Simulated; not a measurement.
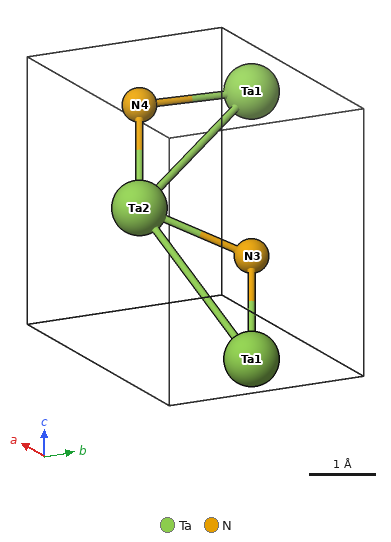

Fig. 1: The input geometry (ball-and-stick view of the cell of the calculation, seen at an oblique angle; atoms are numbered from 1 in the order of the input). An atom can appear more than once, as a periodic image.

# Geometry relaxation, with input and output: TaN (part 1 of 3)

System: TaN (P6₃mc, 4 atoms in the cell).
Method: DFT r2SCAN, scalar-relativistic, plane waves, PAW, no spin polarisation.

The structure derives from an entry of the Crystallography Open Database. Figures and captions count atoms from 1; the log counts them from 0 in places.

### Input file
```yaml
crystal:
  lattice:
    - [3.05, 0.0, 0.0]
    - [-1.525, 2.6413774815, 0.0]
    - [0.0, 0.0, 4.94]
  atoms:
    - { symbol: Ta, position: [0.3333333333, 0.6666666667, 0.0] }
    - { symbol: Ta, position: [0.6666666667, 0.3333333333, 0.5] }
    - { symbol: "N", position: [0.3333333333, 0.6666666667, 0.385] }
    - { symbol: "N", position: [0.6666666667, 0.3333333333, 0.885] }
basis:
  ecutwfc: 500
kpoints:
  mp_grid: { grid: [6, 6, 4] }
hamiltonian:
  xc: r2scan
scf:
  occupations: { method: gaussian, width: 0.1 }
output:
  forces: true
  stress: true
  eigenvalues: true
relax:
  adjacent_minimum: "off"
  f_tol: 0.05
  max_steps: 70
  cell: { stress_tol: 0.5 }
```

Launch command:
```bash
dft run input.yaml --threads 2 --pin off --max-ram 5120MiB --backend cpu --events-out ev --progress --plain --runs-dir out
```

### What the program printed
```
Engine: dft, x86_64-unknown-linux-gnu
Pseudopotentials: kind: paw
Pseudopotential: Ta, paw, valence charge 13, recommended cutoff 500 eV (meta_gga), Ta.paw
Pseudopotential: N, paw, valence charge 5, recommended cutoff 500 eV (meta_gga), N.paw
Functional definition: r2SCAN
  parameter k0 = 0.174
  parameter k1 = 0.065
  parameter a1 = 4.9479
  exchange = r2scan_x(k0 = k0, k1 = k1, a1 = a1)
  correlation = r2scan_c
Crystal: 4 atoms, lattice volume = 39.798 Å³
Basis set: ecut = 500 eV, 1015 PW (Γ), exchange–correlation on 96×96×160 points (64 copies of the dense FFT grid, shifted against one another)
Bands: 22, of which v1, the nominal top of the filled ones, is band 18 counted from 1 (17 counted from 0)
Symmetry: 12 space group operations
Space group: P63mc (ITA 186), of the structure as read, at distance tolerance 3.4e-5 Å
k-points: 21 of 144 (time reversal used)
Non-local potential: Ta, projectors of the file, l = 0: 3, l = 1: 2, l = 2: 2, l = 3: 1
Non-local potential: N, projectors of the file, l = 0: 2, l = 1: 2, l = 2: 1
PAW form: soft (Blöchl's): semilocal exchange-correlation on the pseudo side does not see the compensation charge
PAW frozen core: Ta, regenerated for the run's functional (the file was generated under x = pbe(κ = 0.804, μ = 0.2195149727645171), c = pbe(β = 0.06672455060314922))
PAW frozen core: N, regenerated for the run's functional (the file was generated under x = pbe(κ = 0.804, μ = 0.2195149727645171), c = pbe(β = 0.06672455060314922))
PAW one-centre angular grid: Ta, 590 points (default); XC on 160 Gauss nodes
PAW one-centre angular grid: N, 302 points (default); XC on 160 Gauss nodes
Initial density: superposition of atomic densities (neutral atoms: chi_scale 0, normalization atom), corrected by the library's trained network
Initial wavefunctions: pseudopotential atomic-orbital guess
Functional: x = r2scan, c = r2scan; τ floored in thin density (d = 2e-4 eV/Å³)
SCF iter   1: F=—  HF=-20656.321945 eV  |F-HF|=—  |Δ(HF+E_count)|=         —  Δρ=2.39e-2  dr2=1.86e-1  dr2_τ=5.68e-1  ethr=1.77e-3  ⟨swp⟩=5.7  Hψ=2171  notcnv=0
preconditioner: auto → none  [insulator: Δε(μ)=0.348 eV  Ē_g=10.783 eV  σ=0.100 eV  W_gap=0.82  n_scr=10 (ndim 8)  ℏωp=26.3 eV  f_vac=0.000  D(μ)=1.54/eV (n_scr^D=10)  ε∞_Penn≈7.0]
SCF iter   2: F=—  HF=-20656.460502 eV  |F-HF|=—  |Δ(HF+E_count)|=   1.39e-1  Δρ=1.35e-2  dr2=6.59e-2  dr2_τ=2.08e-2  ethr=5.17e-4  ⟨swp⟩=2.1  Hψ=923  notcnv=0  defer=2
SCF iter   3: F=—  HF=-20656.445917 eV  |F-HF|=—  |Δ(HF+E_count)|=   1.46e-2  Δρ=4.90e-3  dr2=3.97e-3  dr2_τ=3.36e-4  ethr=1.83e-4  ⟨swp⟩=2.0  Hψ=732  notcnv=0  defer=2
SCF iter   4: F=—  HF=-20656.449269 eV  |F-HF|=—  |Δ(HF+E_count)|=   3.35e-3  Δρ=1.41e-3  dr2=8.54e-4  dr2_τ=9.77e-5  ethr=1.10e-5  ⟨swp⟩=2.4  Hψ=794  notcnv=0  defer=2
SCF iter   5: F=—  HF=-20656.449076 eV  |F-HF|=—  |Δ(HF+E_count)|=   1.93e-4  Δρ=3.53e-4  dr2=4.86e-5  dr2_τ=2.19e-6  ethr=2.37e-6  ⟨swp⟩=2.0  Hψ=640  notcnv=0  defer=2
SCF iter   6: F=—  HF=-20656.449067 eV  |F-HF|=—  |Δ(HF+E_count)|=   8.95e-6  Δρ=4.24e-5  dr2=4.97e-7  dr2_τ=4.28e-8  ethr=1.35e-7  ⟨swp⟩=2.0  Hψ=672  notcnv=0  defer=2
SCF iter   7: F=-20656.449067 eV  HF=-20656.449067 eV  |F-HF|=3.64e-9  |Δ(HF+E_count)|=   2.80e-7  Δρ=1.33e-5  dr2=4.31e-8  dr2_τ=4.08e-9  ethr=2.78e-10  ⟨swp⟩=6.4  Hψ=2196  notcnv=0
SCF 1 converged in 7 iterations: F = -20656.449067 eV  dr2 = 4.31e-8
  greatest PAW one-centre occupation: 0.998 electrons in one spin orbital (limit 2), on the Ta atom at site 1 (counted from 0), in its partial waves of l = 0
relax step   1: F+E_penalty+E_count = -20656.44906729 eV  Δ(F+E_penalty+E_count) = +0.000e0 eV  max|allowed force component| = 2.282e0 eV/Å  Δτ_max = 0.0000 Å  P = +134.449 GPa  Ω = 39.798 Å³  (7 SCF iters, dr2 threshold 1.00e-7 eV, accepted)
Crystal: 4 atoms, lattice volume = 45.834 Å³
Basis set: ecut = 500 eV, 1141 PW (Γ), exchange–correlation on 96×96×160 points (64 copies of the dense FFT grid, shifted against one another)
Initial density: handed on by an earlier stage of this run
Initial wavefunctions: those handed on with the density
iter 1 solved again at ethr=8.62e-4 eV; its pass at ethr=3.10e-3 eV (dr2=3.10e-1 eV) is discarded
SCF iter   1: F=—  HF=-20659.130565 eV  |F-HF|=—  |Δ(HF+E_count)|=         —  Δρ=2.63e-2  dr2=3.09e-1  dr2_τ=1.01e0  ethr=8.62e-4  ⟨swp⟩=1.0  Hψ=3128  notcnv=0
preconditioner: auto → Resta (q_TF=auto, 2.621 Å⁻¹)  ε∞=7.2  [insulator: Δε(μ)=0.123 eV  Ē_g=9.817 eV  σ=0.100 eV  W_gap=0.50  n_scr=22 (ndim 8)  ℏωp=24.5 eV  f_vac=0.000  D(μ)=1.64/eV (n_scr^D=10)  ε∞_Penn≈7.2]
SCF iter   2: F=—  HF=-20659.919320 eV  |F-HF|=—  |Δ(HF+E_count)|=   7.89e-1  Δρ=1.33e-2  dr2=9.00e-2  dr2_τ=3.43e-3  ethr=8.58e-4  ⟨swp⟩=2.0  Hψ=756  notcnv=0
preconditioner: auto → Kerker (q_TF=auto, 2.621 Å⁻¹)  [metal: Δε(μ)=0.070 eV  Ē_g=9.974 eV  σ=0.100 eV  W_gap=0.36  n_scr=22 (ndim 8)  ℏωp=24.5 eV  f_vac=0.000  D(μ)=1.48/eV (n_scr^D=8)]
SCF iter   3: F=—  HF=-20659.908005 eV  |F-HF|=—  |Δ(HF+E_count)|=   1.13e-2  Δρ=6.14e-3  dr2=1.44e-2  dr2_τ=1.40e-3  ethr=2.50e-4  ⟨swp⟩=2.0  Hψ=761  notcnv=0
SCF iter   4: F=—  HF=-20659.907455 eV  |F-HF|=—  |Δ(HF+E_count)|=   5.50e-4  Δρ=3.70e-3  dr2=7.09e-3  dr2_τ=9.63e-4  ethr=4.00e-5  ⟨swp⟩=2.0  Hψ=844  notcnv=0
SCF iter   5: F=—  HF=-20659.906344 eV  |F-HF|=—  |Δ(HF+E_count)|=   1.11e-3  Δρ=1.99e-3  dr2=2.05e-3  dr2_τ=2.66e-5  ethr=1.97e-5  ⟨swp⟩=1.8  Hψ=588  notcnv=0
SCF iter   6: F=—  HF=-20659.905960 eV  |F-HF|=—  |Δ(HF+E_count)|=   3.84e-4  Δρ=6.18e-4  dr2=1.98e-4  dr2_τ=2.79e-6  ethr=5.68e-6  ⟨swp⟩=2.1  Hψ=611  notcnv=0
SCF iter   7: F=—  HF=-20659.905925 eV  |F-HF|=—  |Δ(HF+E_count)|=   3.55e-5  Δρ=7.25e-5  dr2=2.76e-6  dr2_τ=4.99e-8  ethr=5.51e-7  ⟨swp⟩=2.0  Hψ=662  notcnv=0
SCF iter   8: F=-20659.905925 eV  HF=-20659.905925 eV  |F-HF|=6.18e-9  |Δ(HF+E_count)|=   3.76e-7  Δρ=8.77e-6  dr2=2.86e-8  dr2_τ=5.38e-9  ethr=1.11e-9  ⟨swp⟩=7.1  Hψ=2266  notcnv=0
SCF 2 converged in 8 iterations: F = -20659.905925 eV  dr2 = 2.86e-8
relax step   2: F+E_penalty+E_count = -20659.90592525 eV  Δ(F+E_penalty+E_count) = -3.457e0 eV  max|allowed force component| = 1.435e0 eV/Å  Δτ_max = 0.0157 Å  P = +51.481 GPa  Ω = 45.834 Å³  energy of the carried Pulay correction = -3.360e-3 eV  (8 SCF iters, dr2 threshold 4.00e-7 eV, accepted)
Crystal: 4 atoms, lattice volume = 49.605 Å³
Basis set: ecut = 500 eV, 1285 PW (Γ), exchange–correlation on 96×96×160 points (64 copies of the dense FFT grid, shifted against one another)
iter 1 solved again at ethr=2.63e-4 eV; its pass at ethr=3.10e-3 eV (dr2=9.47e-2 eV) is discarded
SCF iter   1: F=—  HF=-20660.706738 eV  |F-HF|=—  |Δ(HF+E_count)|=         —  Δρ=1.47e-2  dr2=9.38e-2  dr2_τ=4.99e-1  ethr=2.63e-4  ⟨swp⟩=1.0  Hψ=2887  notcnv=0
preconditioner: auto → Kerker (q_TF=auto, 2.586 Å⁻¹)  [metal: Δε(μ)=0.021 eV  Ē_g=9.449 eV  σ=0.100 eV  W_gap=0.12  n_scr=22 (ndim 8)  ℏωp=23.6 eV  f_vac=0.000  D(μ)=1.44/eV (n_scr^D=8)]
SCF iter   2: F=—  HF=-20661.011187 eV  |F-HF|=—  |Δ(HF+E_count)|=   3.04e-1  Δρ=9.05e-3  dr2=4.09e-2  dr2_τ=9.45e-4  ethr=2.61e-4  ⟨swp⟩=2.0  Hψ=821  notcnv=0
SCF iter   3: F=—  HF=-20661.008471 eV  |F-HF|=—  |Δ(HF+E_count)|=   2.72e-3  Δρ=6.05e-3  dr2=1.60e-2  dr2_τ=1.99e-3  ethr=1.13e-4  ⟨swp⟩=2.0  Hψ=742  notcnv=0
SCF iter   4: F=—  HF=-20661.005277 eV  |F-HF|=—  |Δ(HF+E_count)|=   3.19e-3  Δρ=1.29e-3  dr2=7.11e-4  dr2_τ=1.22e-4  ethr=4.44e-5  ⟨swp⟩=2.0  Hψ=633  notcnv=0
SCF iter   5: F=—  HF=-20661.005522 eV  |F-HF|=—  |Δ(HF+E_count)|=   2.45e-4  Δρ=3.67e-4  dr2=6.66e-5  dr2_τ=2.36e-6  ethr=1.97e-6  ⟨swp⟩=2.2  Hψ=718  notcnv=0
SCF iter   6: F=—  HF=-20661.005576 eV  |F-HF|=—  |Δ(HF+E_count)|=   5.40e-5  Δρ=8.40e-5  dr2=4.21e-6  dr2_τ=1.45e-7  ethr=1.85e-7  ⟨swp⟩=2.4  Hψ=782  notcnv=0
SCF iter   7: F=—  HF=-20661.005579 eV  |F-HF|=—  |Δ(HF+E_count)|=   2.75e-6  Δρ=3.92e-5  dr2=7.73e-7  dr2_τ=4.76e-8  ethr=1.17e-8  ⟨swp⟩=2.2  Hψ=704  notcnv=0
SCF iter   8: F=-20661.005579 eV  HF=-20661.005579 eV  |F-HF|=9.56e-9  |Δ(HF+E_count)|=   7.09e-9  Δρ=7.44e-6  dr2=2.82e-8  dr2_τ=1.53e-9  ethr=1.11e-9  ⟨swp⟩=6.0  Hψ=1962  notcnv=0
SCF 3 converged in 8 iterations: F = -20661.005579 eV  dr2 = 2.82e-8
relax step   3: F+E_penalty+E_count = -20661.00557866 eV  Δ(F+E_penalty+E_count) = -1.100e0 eV  max|allowed force component| = 1.800e0 eV/Å  Δτ_max = 0.0303 Å  P = +19.780 GPa  Ω = 49.605 Å³  energy of the carried Pulay correction = -5.230e-3 eV  (8 SCF iters, dr2 threshold 4.00e-7 eV, accepted)
Crystal: 4 atoms, lattice volume = 51.930 Å³
Basis set: ecut = 500 eV, 1299 PW (Γ), exchange–correlation on 96×96×160 points (64 copies of the dense FFT grid, shifted against one another)
iter 1 solved again at ethr=1.71e-4 eV; its pass at ethr=3.10e-3 eV (dr2=6.16e-2 eV) is discarded
SCF iter   1: F=—  HF=-20661.334363 eV  |F-HF|=—  |Δ(HF+E_count)|=         —  Δρ=1.16e-2  dr2=6.14e-2  dr2_τ=5.74e-1  ethr=1.71e-4  ⟨swp⟩=1.0  Hψ=3013  notcnv=0
preconditioner: auto → Kerker (q_TF=auto, 2.567 Å⁻¹)  [metal: Δε(μ)=0.055 eV  Ē_g=9.201 eV  σ=0.100 eV  W_gap=0.29  n_scr=22 (ndim 8)  ℏωp=23.0 eV  f_vac=0.000  D(μ)=2.30/eV (n_scr^D=22)]
SCF iter   2: F=—  HF=-20661.529547 eV  |F-HF|=—  |Δ(HF+E_count)|=   1.95e-1  Δρ=6.50e-3  dr2=2.02e-2  dr2_τ=8.53e-4  ethr=1.71e-4  ⟨swp⟩=2.0  Hψ=874  notcnv=0
SCF iter   3: F=—  HF=-20661.528084 eV  |F-HF|=—  |Δ(HF+E_count)|=   1.46e-3  Δρ=3.06e-3  dr2=4.38e-3  dr2_τ=6.33e-4  ethr=5.60e-5  ⟨swp⟩=2.0  Hψ=670  notcnv=0
SCF iter   4: F=—  HF=-20661.527376 eV  |F-HF|=—  |Δ(HF+E_count)|=   7.08e-4  Δρ=9.98e-4  dr2=5.97e-4  dr2_τ=4.74e-5  ethr=1.22e-5  ⟨swp⟩=2.0  Hψ=630  notcnv=0
SCF iter   5: F=—  HF=-20661.527386 eV  |F-HF|=—  |Δ(HF+E_count)|=   9.78e-6  Δρ=3.34e-4  dr2=5.29e-5  dr2_τ=3.56e-6  ethr=1.66e-6  ⟨swp⟩=2.2  Hψ=678  notcnv=0
SCF iter   6: F=—  HF=-20661.527395 eV  |F-HF|=—  |Δ(HF+E_count)|=   8.71e-6  Δρ=5.52e-5  dr2=1.88e-6  dr2_τ=4.60e-8  ethr=1.47e-7  ⟨swp⟩=2.0  Hψ=638  notcnv=0
SCF iter   7: F=-20661.527396 eV  HF=-20661.527396 eV  |F-HF|=7.33e-8  |Δ(HF+E_count)|=   1.24e-6  Δρ=1.80e-5  dr2=2.04e-7  dr2_τ=7.15e-9  ethr=1.11e-9  ⟨swp⟩=6.5  Hψ=2114  notcnv=0
SCF 4 converged in 7 iterations: F = -20661.527396 eV  dr2 = 2.04e-7
relax step   4: F+E_penalty+E_count = -20661.52739606 eV  Δ(F+E_penalty+E_count) = -5.218e-1 eV  max|allowed force component| = 7.103e-1 eV/Å  Δτ_max = 0.0425 Å  P = +3.934 GPa  Ω = 51.930 Å³  energy of the carried Pulay correction = -6.308e-3 eV  (7 SCF iters, dr2 threshold 4.00e-7 eV, accepted)
Crystal: 4 atoms, lattice volume = 52.816 Å³
Basis set: ecut = 500 eV, 1323 PW (Γ), exchange–correlation on 96×96×160 points (64 copies of the dense FFT grid, shifted against one another)
iter 1 solved again at ethr=1.46e-4 eV; its pass at ethr=3.10e-3 eV (dr2=5.26e-2 eV) is discarded
SCF iter   1: F=—  HF=-20661.660429 eV  |F-HF|=—  |Δ(HF+E_count)|=         —  Δρ=1.09e-2  dr2=5.26e-2  dr2_τ=4.65e-1  ethr=1.46e-4  ⟨swp⟩=1.0  Hψ=3084  notcnv=0
preconditioner: auto → Resta (q_TF=auto, 2.559 Å⁻¹)  ε∞=7.4  [insulator: Δε(μ)=0.147 eV  Ē_g=9.066 eV  σ=0.100 eV  W_gap=0.63  n_scr=22 (ndim 8)  ℏωp=22.9 eV  f_vac=0.000  D(μ)=0.43/eV (n_scr^D=2)  ε∞_Penn≈7.4]
SCF iter   2: F=—  HF=-20661.780354 eV  |F-HF|=—  |Δ(HF+E_count)|=   1.20e-1  Δρ=5.44e-3  dr2=1.17e-2  dr2_τ=8.55e-4  ethr=1.46e-4  ⟨swp⟩=2.0  Hψ=873  notcnv=0
SCF iter   3: F=—  HF=-20661.780358 eV  |F-HF|=—  |Δ(HF+E_count)|=   4.33e-6  Δρ=1.62e-3  dr2=1.32e-3  dr2_τ=1.05e-4  ethr=3.26e-5  ⟨swp⟩=2.0  Hψ=635  notcnv=0
SCF iter   4: F=—  HF=-20661.780412 eV  |F-HF|=—  |Δ(HF+E_count)|=   5.38e-5  Δρ=7.83e-4  dr2=3.60e-4  dr2_τ=8.11e-5  ethr=3.66e-6  ⟨swp⟩=2.0  Hψ=673  notcnv=0
SCF iter   5: F=—  HF=-20661.780348 eV  |F-HF|=—  |Δ(HF+E_count)|=   6.39e-5  Δρ=2.37e-4  dr2=2.85e-5  dr2_τ=2.08e-6  ethr=1.00e-6  ⟨swp⟩=2.0  Hψ=655  notcnv=0
SCF iter   6: F=—  HF=-20661.780356 eV  |F-HF|=—  |Δ(HF+E_count)|=   8.10e-6  Δρ=3.89e-5  dr2=8.80e-7  dr2_τ=3.09e-8  ethr=7.93e-8  ⟨swp⟩=2.0  Hψ=630  notcnv=0
SCF iter   7: F=-20661.780357 eV  HF=-20661.780357 eV  |F-HF|=6.07e-8  |Δ(HF+E_count)|=   1.02e-6  Δρ=1.09e-5  dr2=7.29e-8  dr2_τ=2.48e-9  ethr=1.11e-9  ⟨swp⟩=5.9  Hψ=2045  notcnv=0
SCF 5 converged in 7 iterations: F = -20661.780357 eV  dr2 = 7.29e-8
relax step   5: F+E_penalty+E_count = -20661.78035686 eV  Δ(F+E_penalty+E_count) = -2.530e-1 eV  max|allowed force component| = 3.262e-1 eV/Å  Δτ_max = 0.0381 Å  P = -3.160 GPa  Ω = 52.816 Å³  energy of the carried Pulay correction = -6.704e-3 eV  (7 SCF iters, dr2 threshold 4.00e-7 eV, accepted)
Crystal: 4 atoms, lattice volume = 52.693 Å³
Basis set: ecut = 500 eV, 1331 PW (Γ), exchange–correlation on 96×96×160 points (64 copies of the dense FFT grid, shifted against one another)
iter 1 solved again at ethr=1.09e-4 eV; its pass at ethr=3.10e-3 eV (dr2=3.94e-2 eV) is discarded
```

Run time: the r2SCAN cell relaxation behind this (4 atoms in its input) took 23 s (wall time) on 2 threads of AMD EPYC 7B13 (Zen 3), with a peak memory of 0.51 GiB. The host was shared, so the time is rough. The program was a development build.
